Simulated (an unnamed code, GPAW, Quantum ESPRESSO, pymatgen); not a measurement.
# HfRu: is the PBEsol cell converged?

A determination of HfRu (Moscow university chemistry bulletin 27 96 1972; from the Crystallography Open Database) has the symmetry Pm-3m by its coordinates and, in the standard setting, a = 3.2330 Å; the temperature isn't stated. Of 1 other database entry left by a screen for date, conditions and known doubts (one for each paper, copies merged, outliers from papers on other subjects dropped), 1 agrees within 0.3 % on the edges; its volume differs by -0.7 %. The calculations give a static lattice, without the thermal and zero-point expansion that the measured cell holds, so a cell somewhat smaller than measured can be the better one. Before PBEsol is judged against this, how far do numerical settings and the program move its result?

Method: plane-wave DFT, scalar-relativistic, without spin-orbit coupling; levels PBEsol, program as each step says, in the unnamed code.

## (1) Starting point

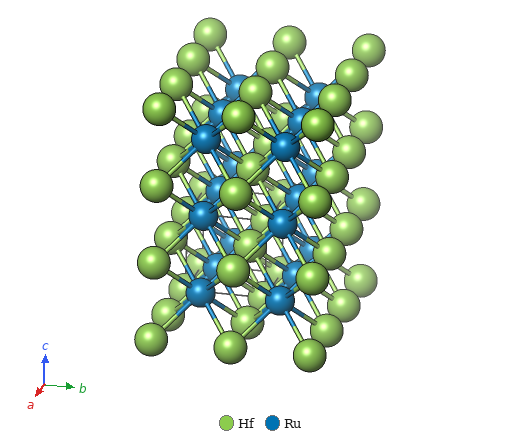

The starting structure, seen slightly off an axis (hafnium green, ruthenium blue). 3×2×3 cells are drawn. Some periodic images of atoms are drawn too.

## (2) PBEsol, the base run

The work starts with PBEsol at the base settings of this series. The cutoff is 420 eV.

input.yaml

```yaml
crystal:
  lattice:
    - [3.233, 0.0, 0.0]
    - [0.0, 3.233, 0.0]
    - [0.0, 0.0, 3.233]
  atoms:
    - { symbol: Hf, position: [0.0, 0.0, 0.0] }
    - { symbol: Ru, position: [0.5, 0.5, 0.5] }
kpoints:
  mp_grid: { grid: [10, 10, 10] }
scf:
  occupations: { method: fermi_dirac, width: 0.05 }
hamiltonian:
  xc: pbesol
  pseudopotentials: { kind: paw }
relax:
  f_tol: 0.01
  max_steps: 60
  cell: { stress_tol: 0.02 }
output:
  forces: true
  stress: true
  write_density: true
  write_potential: true
  elf: true
  volumetric_format: npy
```

The run is started by

```console
> dft run input.yaml --threads 4 --pin off --max-ram 8192MiB --backend cpu --events-out ev --progress --plain --runs-dir out
```

Numbers of over 12 decimals in the logs are rounded to 6 here.

Output:

```text
Engine: dft, aarch64-unknown-linux-gnu
Pseudopotentials: kind: paw
Pseudopotential: Hf, paw, valence charge 26, recommended cutoff 420 eV (normal), Hf.paw
Pseudopotential: Ru, paw, valence charge 16, recommended cutoff 420 eV (normal), Ru.paw
Functional definition: PBEsol
  exchange = pbesol_x
  correlation = pbesol_c
Crystal: 2 atoms, lattice volume = 33.792 Å³
Basis set: ecut = 420 eV, 691 PW (Γ), exchange–correlation on 48×48×48 points (8 copies of the dense FFT grid, shifted against one another)
Bands: 26, of which v1, the nominal top of the filled ones, is band 21 counted from 1 (20 counted from 0)
Symmetry: 48 space group operations
Space group: Pm-3m (ITA 221), of the structure as read, at distance tolerance 3.2e-5 Å
k-points: 56 of 1000
Non-local potential: Hf, projectors of the file, l = 0: 3, l = 1: 2, l = 2: 2, l = 3: 3
Non-local potential: Ru, projectors of the file, l = 0: 3, l = 1: 2, l = 2: 2, l = 3: 1
PAW form: soft (Blöchl's): semilocal exchange-correlation on the pseudo side does not see the compensation charge
PAW frozen core: Hf, regenerated for the run's functional, and the local potential with it (the file was generated under x = pbe(κ = 0.804, μ = 0.219515), c = pbe(β = 0.066725))
PAW frozen core: Ru, regenerated for the run's functional, and the local potential with it (the file was generated under x = pbe(κ = 0.804, μ = 0.219515), c = pbe(β = 0.066725))
PAW one-centre angular grid: Hf, 590 points (default); XC on 64 Gauss nodes
PAW one-centre angular grid: Ru, 590 points (default); XC on 64 Gauss nodes
Initial density: superposition of atomic densities (neutral atoms: chi_scale 0, normalization atom), corrected by the library's trained network
Initial wavefunctions: pseudopotential atomic-orbital guess
Functional: x = pbesol(κ = 0.804, μ = 0.123457), c = pbesol(β = 0.046)
SCF iter   1: F=—  HF=-21416.060958 eV  |F-HF|=—  |Δ(HF+E_count)|=         —  Δρ=1.71e-2  dr2=1.75e-1  ethr=1.77e-3  ⟨swp⟩=5.6  Hψ=5798  notcnv=0
preconditioner: auto → Resta (q_TF=auto, 2.829 Å⁻¹)  ε∞=6.9  [insulator: Δε(μ)=0.165 eV  Ē_g=14.916 eV  σ=0.050 eV  W_gap=0.66  n_scr=18 (ndim 8)  ℏωp=36.1 eV  f_vac=0.000  D(μ)=0.28/eV (n_scr^D=0)  ε∞_Penn≈6.9]
SCF iter   2: F=—  HF=-21416.044288 eV  |F-HF|=—  |Δ(HF+E_count)|=   1.67e-2  Δρ=7.57e-3  dr2=3.92e-2  ethr=4.16e-4  ⟨swp⟩=1.9  Hψ=2072  notcnv=0  defer=3
preconditioner: auto → Kerker (q_TF=auto, 2.829 Å⁻¹)  [metal: Δε(μ)=0.071 eV  Ē_g=14.911 eV  σ=0.050 eV  W_gap=0.34  n_scr=18 (ndim 8)  ℏωp=36.1 eV  f_vac=0.000  D(μ)=0.46/eV (n_scr^D=0)]
SCF iter   3: F=—  HF=-21416.039521 eV  |F-HF|=—  |Δ(HF+E_count)|=   4.77e-3  Δρ=1.46e-3  dr2=7.75e-4  ethr=9.33e-5  ⟨swp⟩=1.9  Hψ=1713  notcnv=0  defer=10
SCF iter   4: F=—  HF=-21416.039455 eV  |F-HF|=—  |Δ(HF+E_count)|=   6.68e-5  Δρ=5.91e-4  dr2=2.01e-4  ethr=1.85e-6  ⟨swp⟩=2.2  Hψ=2624  notcnv=0  defer=10
SCF iter   5: F=—  HF=-21416.039239 eV  |F-HF|=—  |Δ(HF+E_count)|=   2.16e-4  Δρ=2.56e-4  dr2=1.58e-5  ethr=4.78e-7  ⟨swp⟩=2.0  Hψ=2543  notcnv=0  defer=10
SCF iter   6: F=—  HF=-21416.039223 eV  |F-HF|=—  |Δ(HF+E_count)|=   1.63e-5  Δρ=5.83e-5  dr2=5.04e-7  ethr=3.75e-8  ⟨swp⟩=2.0  Hψ=2559  notcnv=0  defer=10
SCF iter   7: F=—  HF=-21416.039222 eV  |F-HF|=—  |Δ(HF+E_count)|=   1.27e-7  Δρ=2.55e-5  dr2=2.07e-7  ethr=2.38e-10  ⟨swp⟩=7.8  Hψ=9050  notcnv=0
SCF iter   8: F=-21416.039222 eV  HF=-21416.039222 eV  |F-HF|=2.62e-9  |Δ(HF+E_count)|=  9.68e-10  Δρ=2.92e-6  dr2=1.97e-9  ethr=2.38e-10  ⟨swp⟩=7.1  Hψ=8366  notcnv=0
SCF 1 converged in 8 iterations: F = -21416.039222 eV  dr2 = 1.97e-9
  greatest PAW one-centre occupation: 0.999 electrons in one spin orbital (limit 2), on the Ru atom at site 1 (counted from 0), in its partial waves of l = 0
relax step   1: F+E_penalty+E_count = -21416.03922247 eV  Δ(F+E_penalty+E_count) = +0.000e0 eV  max|allowed force component| = 4.832e-29 eV/Å  Δτ_max = 0.0000 Å  P = -4.774 GPa  Ω = 33.792 Å³  (8 SCF iters, dr2 threshold 1.00e-7 eV, accepted)
[...]
relax step   2: F+E_penalty+E_count = -21415.98007746 eV  Δ(F+E_penalty+E_count) = +5.915e-2 eV  max|allowed force component| = 5.154e-29 eV/Å  Δτ_max = 0.0000 Å  P = +13.515 GPa  Ω = 31.206 Å³  energy of the carried Pulay correction = +1.005e-3 eV  (7 SCF iters, dr2 threshold 2.00e-7 eV, rejected (line search))
[...]
relax step   3: F+E_penalty+E_count = -21416.05136144 eV  Δ(F+E_penalty+E_count) = -1.214e-2 eV  max|allowed force component| = 3.629e-29 eV/Å  Δτ_max = 0.0000 Å  P = -0.460 GPa  Ω = 33.077 Å³  energy of the carried Pulay correction = +2.702e-4 eV  (11 SCF iters, accepted)
[...]
relax step   4: F+E_penalty+E_count = -21416.05149160 eV  Δ(F+E_penalty+E_count) = -1.302e-4 eV  max|allowed force component| = 3.813e-30 eV/Å  Δτ_max = 0.0000 Å  P = -0.006 GPa  Ω = 33.006 Å³  energy of the carried Pulay correction = +2.972e-4 eV  (6 SCF iters, dr2 threshold 2.00e-7 eV, accepted)
[...]
relax step   5: F+E_penalty+E_count = -21416.05118993 eV  Δ(F+E_penalty+E_count) = +3.017e-4 eV  max|allowed force component| = 5.391e-30 eV/Å  Δτ_max = 0.0000 Å  P = -0.002 GPa  Ω = 33.006 Å³  stress off target by 1.55e-3 GPa  SCF on the basis re-selected at this cell (its energy is not comparable with the rows above)  (6 SCF iters)
basis re-selected at this cell: Δ(F+E_penalty+E_count) = +3.017e-4 eV, ΔP = +0.004 GPa vs the last step (what re-selecting the basis moved, of the pressure what is left beyond the Pulay correction that the steps carried, after the strain that the cell walked since its last selection, with what the two solves' SCF thresholds leave and, on support functions, any second-order correction that the steps lacked; it is no m [...]
SCF converged after 6 iterations
Free energy (F): -21416.051190 eV
Harris-Foulkes:  -21416.051190 eV  (|F-HF|=0.00e0)
Internal energy: -21416.046906 eV  (E = F + TS)
E sigma→0 (E₀):  -21416.049048 eV
Entropy (-TS):   -0.004284 eV (-2.142 meV/atom)
Fermi energy:    23.229152 eV
--- Per-component energies (eV) ---
  E_band       = 66.683830
  E_kinetic    = 942.761558
  E_local      = -6005.369052  (includes V_loc(G=0)·N_el)
  E_nonlocal   = -892.133746
  E_hartree    = 2667.694696
  E_xc         = -489.001070
  E_vxc        = -506.933065  (∫ρ·V_xc dr)
  E_paw        = -10208.608500  (= ΣΔE_a)
  E_vpaw       = 1192.968983  (= ΣTr[D̂ρ^β])
  E_aug_tail   = -0.000190  (compensation charges beyond the density's cutoff)
  E_ewald      = -7432.894989
  E_core_change = 1.504388  (= ΣΔE_core)
  E_smearing   = -0.004284  (= −TS)
  E_closure    = -0.000000  (closes the sum)
  Σ components = -21416.051190   (vs F -21416.051190, Δ=0.00e0)
--- Forces (eV/Å), atoms counted from 1 ---
  atom   1  Hf     0.00000000     0.00000000    -0.00000000
  atom   2  Ru    -0.00000000    -0.00000000     0.00000000
  max |Σ_I F_I| component: 1.03e-29 eV/Å
--- Stress (GPa, compression-positive) ---
       -0.001548      -0.000000       0.000000
       -0.000000      -0.001548      -0.000000
        0.000000      -0.000000      -0.001548
  P = ⅓ Tr σ = -0.0015 GPa (-0.015 kbar)
--- Band table (eV; the first three rows and the last of 56) ---
  k-point 0: bands = [... 17 lower, 18.1109, 21.5362, 21.5362, 21.5362, 25.3489, 25.3489, 29.0456, 29.0456, ... 1 higher]
  k-point 1: bands = [... 17 lower, 18.2779, 21.5124, 21.5124, 21.5983, 25.0921, 25.4326, 28.1658, 28.1658, ... 1 higher]
  k-point 2: bands = [... 17 lower, 18.7174, 21.4610, 21.4610, 21.7702, 24.4111, 25.5815, 26.8287, 26.8287, ... 1 higher]
  k-point 55: bands = [... 17 lower, 20.1985, 21.3368, 21.3368, 21.3368, 23.3089, 23.3089, 29.6632, 29.6632, ... 1 higher]
--- Relaxed structure (4 steps of the walk, 3 accepted, 1 SCFs on fresh bases) ---
  F+E_penalty+E_count = -21416.05118993 eV   max|allowed force component| = 5.391e-30 eV/Å   (the final SCF, on the basis selected at the relaxed cell)
  cell:  # Å, volume = 33.0061 Å³
    - [3.207731, 0, 0]
    - [0, 3.207731, 0]
    - [0, 0, 3.207731]
  atoms:
    - { symbol: Hf, position: [0, 0, 0] }
    - { symbol: Ru, position: [0.5, 0.5, 0.5] }
```

The job ended after 7.2 s (4 threads of Arm Neoverse N1, shared host; peak memory 0.38 GiB).

The PAW files were generated with PBE; the program regenerates their frozen core and local potential for this functional.

Relaxation path:

```tsv
step	energy less that of the first step (eV)	largest force component (eV/Å)	pressure (GPa)	volume (Å³)
1	0.0000	0.0000	-4.77	33.79
2	0.0591	0.0000	13.51	31.21
3	-0.0121	0.0000	-0.46	33.08
4	-0.0123	0.0000	-0.01	33.01
5*	-0.0120	0.0000	0.00	33.01
```

Relaxation steps marked * repeat the geometry before them on a plane-wave basis chosen anew for their cell, so energy and pressure can jump there. Relaxation step 2 was tried and not accepted.

The run keeps the 48 symmetry operations that it works with, so distortions that break them were not tested.

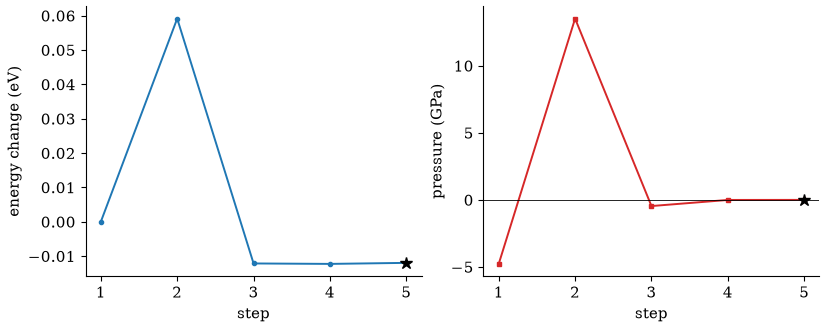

Energy and pressure along the relaxation. Stars mark steps on a basis chosen anew.

```tsv
conventional cell, symmetrised	before	after	change
a (Å)	3.233	3.208	-0.8 %
b (Å)	3.233	3.208	-0.8 %
c (Å)	3.233	3.208	-0.8 %
volume (Å³/atom)	16.90	16.50	-2.3 %
```

Final coordinates:

```
Hf Ru
1.0
     3.20773    0.00000    0.00000
     0.00000    3.20773    0.00000
     0.00000    0.00000    3.20773
Hf Ru
1 1
Direct
  0.00000 0.00000 0.00000
  0.50000 0.50000 0.50000
```

Conventional cell: a = 3.2077 Å (-0.78 %); volume 16.503 Å³ an atom.

PBEsol: volume error -2.3 %.

## (3) PBEsol, k-mesh 5×5×5

This run takes the base input with another k-mesh, to see whether the cell has converged in Brillouin-zone sampling.

input.yaml: that of step 2 with these lines changed.

```diff
@@ -9,3 +9,3 @@
 kpoints:
-  mp_grid: { grid: [10, 10, 10] }
+  mp_grid: { grid: [5, 5, 5] }
 scf:
@@ -22,5 +22 @@
   stress: true
-  write_density: true
-  write_potential: true
-  elf: true
-  volumetric_format: npy
```

Output:

```text
[...]
Crystal: 2 atoms, lattice volume = 33.792 Å³
Basis set: ecut = 420 eV, 691 PW (Γ), exchange–correlation on 48×48×48 points (8 copies of the dense FFT grid, shifted against one another)
Bands: 26, of which v1, the nominal top of the filled ones, is band 21 counted from 1 (20 counted from 0)
Symmetry: 48 space group operations
[...]
k-points: 10 of 125
[...]
0.004171       0.000000       0.000000
        0.000000       0.004171      -0.000000
        0.000000      -0.000000       0.004171
  P = ⅓ Tr σ = 0.0042 GPa (0.042 kbar)
--- Relaxed structure (5 steps of the walk, 4 accepted, 1 SCFs on fresh bases) ---
[...]
cell:  # Å, volume = 32.9371 Å³
    - [3.205494, 0, 0]
    - [0, 3.205494, 0]
    - [0, 0, 3.205494]
  atoms:
    - { symbol: Hf, position: [0, 0, 0] }
    - { symbol: Ru, position: [0.5, 0.5, 0.5] }
[key lines of the parts left out:]
SCF converged after 6 iterations
Free energy (F): -21416.108402 eV
Fermi energy:    22.932794 eV
```

Run time: 2.9 s. Hardware: 4 threads; peak memory 0.33 GiB.

Conventional cell: a = 3.2055 Å (-0.85 %); volume 16.469 Å³ an atom.

PBEsol, k-mesh 5×5×5: volume error -2.5 %, against -2.3 % for PBEsol; the edges move by 0.07 % at most.

## (4) PBEsol, cutoff 600 eV

This run takes the base input with another plane-wave cutoff. Stress converges more slowly with the basis than energy does, so cells feel a low cutoff first.

input.yaml: that of step 3 with these lines changed.

```diff
@@ -9,3 +9,3 @@
 kpoints:
-  mp_grid: { grid: [5, 5, 5] }
+  mp_grid: { grid: [10, 10, 10] }
 scf:
@@ -22 +22,3 @@
   stress: true
+basis:
+  ecutwfc: 600
```

Output:

```text
[...]
Crystal: 2 atoms, lattice volume = 33.792 Å³
Basis set: ecut = 600 eV, 1141 PW (Γ), exchange–correlation on 54×54×54 points (8 copies of the dense FFT grid, shifted against one another)
Bands: 26, of which v1, the nominal top of the filled ones, is band 21 counted from 1 (20 counted from 0)
Symmetry: 48 space group operations
[...]
k-points: 56 of 1000
[...]
-0.005577       0.000000       0.000000
        0.000000      -0.005577      -0.000000
        0.000000      -0.000000      -0.005577
  P = ⅓ Tr σ = -0.0056 GPa (-0.056 kbar)
--- Relaxed structure (4 steps of the walk, 3 accepted, 1 SCFs on fresh bases) ---
[...]
cell:  # Å, volume = 33.0033 Å³
    - [3.207641, 0, 0]
    - [0, 3.207641, 0]
    - [0, 0, 3.207641]
  atoms:
    - { symbol: Hf, position: [0, 0, 0] }
    - { symbol: Ru, position: [0.500000, 0.500000, 0.500000] }
[key lines of the parts left out:]
SCF converged after 6 iterations
Free energy (F): -21416.054763 eV
Fermi energy:    23.230896 eV
```

Wall time 9.8 s (4 threads); peak memory 0.42 GiB; 36 s of CPU time.

Conventional cell: a = 3.2076 Å (-0.78 %); volume 16.502 Å³ an atom.

PBEsol, cutoff 600 eV: volume error -2.3 %, against -2.3 % for PBEsol; the edges move by 0.00 % at most.

## (5) PBEsol, k-mesh 13×13×13

This run takes the base input with another k-mesh, to see whether the cell has converged in Brillouin-zone sampling.

input.yaml: that of step 4 with these lines changed.

```diff
@@ -9,3 +9,3 @@
 kpoints:
-  mp_grid: { grid: [10, 10, 10] }
+  mp_grid: { grid: [13, 13, 13] }
 scf:
@@ -22,3 +22 @@
   stress: true
-basis:
-  ecutwfc: 600
```

Output:

```text
[...]
Crystal: 2 atoms, lattice volume = 33.792 Å³
Basis set: ecut = 420 eV, 691 PW (Γ), exchange–correlation on 48×48×48 points (8 copies of the dense FFT grid, shifted against one another)
Bands: 26, of which v1, the nominal top of the filled ones, is band 21 counted from 1 (20 counted from 0)
Symmetry: 48 space group operations
[...]
k-points: 84 of 2197
[...]
0.018349       0.000000      -0.000000
        0.000000       0.018349       0.000000
       -0.000000       0.000000       0.018349
  P = ⅓ Tr σ = 0.0183 GPa (0.183 kbar)
--- Relaxed structure (4 steps of the walk, 3 accepted, 1 SCFs on fresh bases) ---
[...]
cell:  # Å, volume = 33.0264 Å³
    - [3.208390, 0, 0]
    - [0, 3.208390, 0.0]
    - [0, 0.0, 3.208390]
  atoms:
    - { symbol: Hf, position: [0, 0, 0] }
    - { symbol: Ru, position: [0.500000, 0.500000, 0.500000] }
[key lines of the parts left out:]
SCF converged after 6 iterations
Free energy (F): -21416.050140 eV
Fermi energy:    23.236919 eV
```

Elapsed: 8.8 s, on 4 threads; peak memory 0.4 GiB; 32 s of CPU time.

Conventional cell: a = 3.2084 Å (-0.76 %); volume 16.513 Å³ an atom.

PBEsol, k-mesh 13×13×13: volume error -2.3 %, against -2.3 % for PBEsol; the edges move by 0.02 % at most.

## (6) PBEsol, smearing 0.01 eV

This run takes the base input with another smearing width, since occupation smearing acts like an electronic temperature.

input.yaml: that of step 5 with these lines changed.

```diff
@@ -9,5 +9,5 @@
 kpoints:
-  mp_grid: { grid: [13, 13, 13] }
+  mp_grid: { grid: [10, 10, 10] }
 scf:
-  occupations: { method: fermi_dirac, width: 0.05 }
+  occupations: { method: fermi_dirac, width: 0.01 }
 hamiltonian:
```

Output:

```text
[...]
Crystal: 2 atoms, lattice volume = 33.792 Å³
Basis set: ecut = 420 eV, 691 PW (Γ), exchange–correlation on 48×48×48 points (8 copies of the dense FFT grid, shifted against one another)
Bands: 26, of which v1, the nominal top of the filled ones, is band 21 counted from 1 (20 counted from 0)
Symmetry: 48 space group operations
[...]
k-points: 56 of 1000
[...]
0.002550      -0.000000       0.000000
       -0.000000       0.002550      -0.000000
        0.000000      -0.000000       0.002550
  P = ⅓ Tr σ = 0.0026 GPa (0.026 kbar)
--- Relaxed structure (4 steps of the walk, 3 accepted, 1 SCFs on fresh bases) ---
[...]
cell:  # Å, volume = 32.9853 Å³
    - [3.207056, 0, 0]
    - [0, 3.207056, 0]
    - [0, 0, 3.207056]
  atoms:
    - { symbol: Hf, position: [0, 0, 0] }
    - { symbol: Ru, position: [0.5, 0.5, 0.5] }
[key lines of the parts left out:]
SCF converged after 6 iterations
Free energy (F): -21416.048629 eV
Fermi energy:    23.249008 eV
```

Run time: 6.4 s. Hardware: 4 threads; peak memory 0.38 GiB; 22 s of CPU time.

Conventional cell: a = 3.2071 Å (-0.80 %); volume 16.493 Å³ an atom.

PBEsol, smearing 0.01 eV: volume error -2.4 %, against -2.3 % for PBEsol; the edges move by 0.02 % at most.

## (7) PBEsol (QE, PseudoDojo)

Another program, Quantum ESPRESSO, with other potentials tests how much of the PBEsol result belongs to the implementation.

pw.in

```
&control
  calculation = 'vc-relax'
  pseudo_dir = './'
  outdir = './tmp'
  disk_io = 'none'
  tstress = .true.
  tprnfor = .true.
  forc_conv_thr = 3.89e-04
  etot_conv_thr = 1.0e-4
  nstep = 60
/
&system
  ibrav = 0
  nat = 2
  ntyp = 2
  ecutwfc = 84
  ecutrho = 336
  occupations = 'smearing'
  smearing = 'fd'
  degauss = 0.00367
/
&electrons
  conv_thr = 1.0e-08
  mixing_beta = 0.4
  electron_maxstep = 120
/
&ions
/
&cell
  press_conv_thr = 0.3
/
ATOMIC_SPECIES
  Hf 178.490 Hf.upf
  Ru 101.070 Ru.upf
CELL_PARAMETERS angstrom
  3.23300000 0.00000000 0.00000000
  0.00000000 3.23300000 0.00000000
  0.00000000 0.00000000 3.23300000
ATOMIC_POSITIONS crystal
  Hf 0.00000000 0.00000000 0.00000000
  Ru 0.50000000 0.50000000 0.50000000
K_POINTS automatic
  10 10 10 0 0 0
```

The run is started by

```console
> OMP_NUM_THREADS=1 mpirun -n 4 pw.x -nk 4 -in pw.in > pw.x.log
```

Output:

```text
     [... banner and references ...]
Program PWSCF v.7.5 starts

          URL

     Parallel version (MPI & OpenMP), running on       4 processor cores
     Number of MPI processes:                 4
     Threads/MPI process:                     1

     MPI processes distributed on     1 nodes
     88910 MiB available memory on the printing compute node when the environment starts

     Current dimensions of program PWSCF are:
[...]
0.00000000  -0.00000209   0.00000000            0.00       -0.31        0.00
   0.00000000   0.00000000  -0.00000209            0.00        0.00       -0.31

     Message from routine punch:
     Nothing written, as per user request (disk_io='none')

     [... timings left out ...]
=------------------------------------------------------------------------------=
   JOB DONE.
=------------------------------------------------------------------------------=
[key lines of the parts left out:]
!    total energy              =    -314.92455156 Ry
the Fermi energy is    19.7206 ev
convergence has been achieved in  13 iterations
```

Conventional cell: a = 3.2081 Å (-0.77 %); volume 16.508 Å³ an atom.

PBEsol (QE, PseudoDojo): volume error -2.3 %, against -2.3 % for PBEsol; the edges move by 0.01 % at most.

[end of part 1 of 2]

[Logs are printed without paths, hosts, clocks, repeated set-up lines and the standing remarks that a program may print on its own settings, such as how far it seeks lower states.]

[Hosts, paths, dates, database ids (printed as entryN), source tags and the programs' standing remarks are cut or masked in the printed files.]

[Quantum ESPRESSO's closing line is left out.]
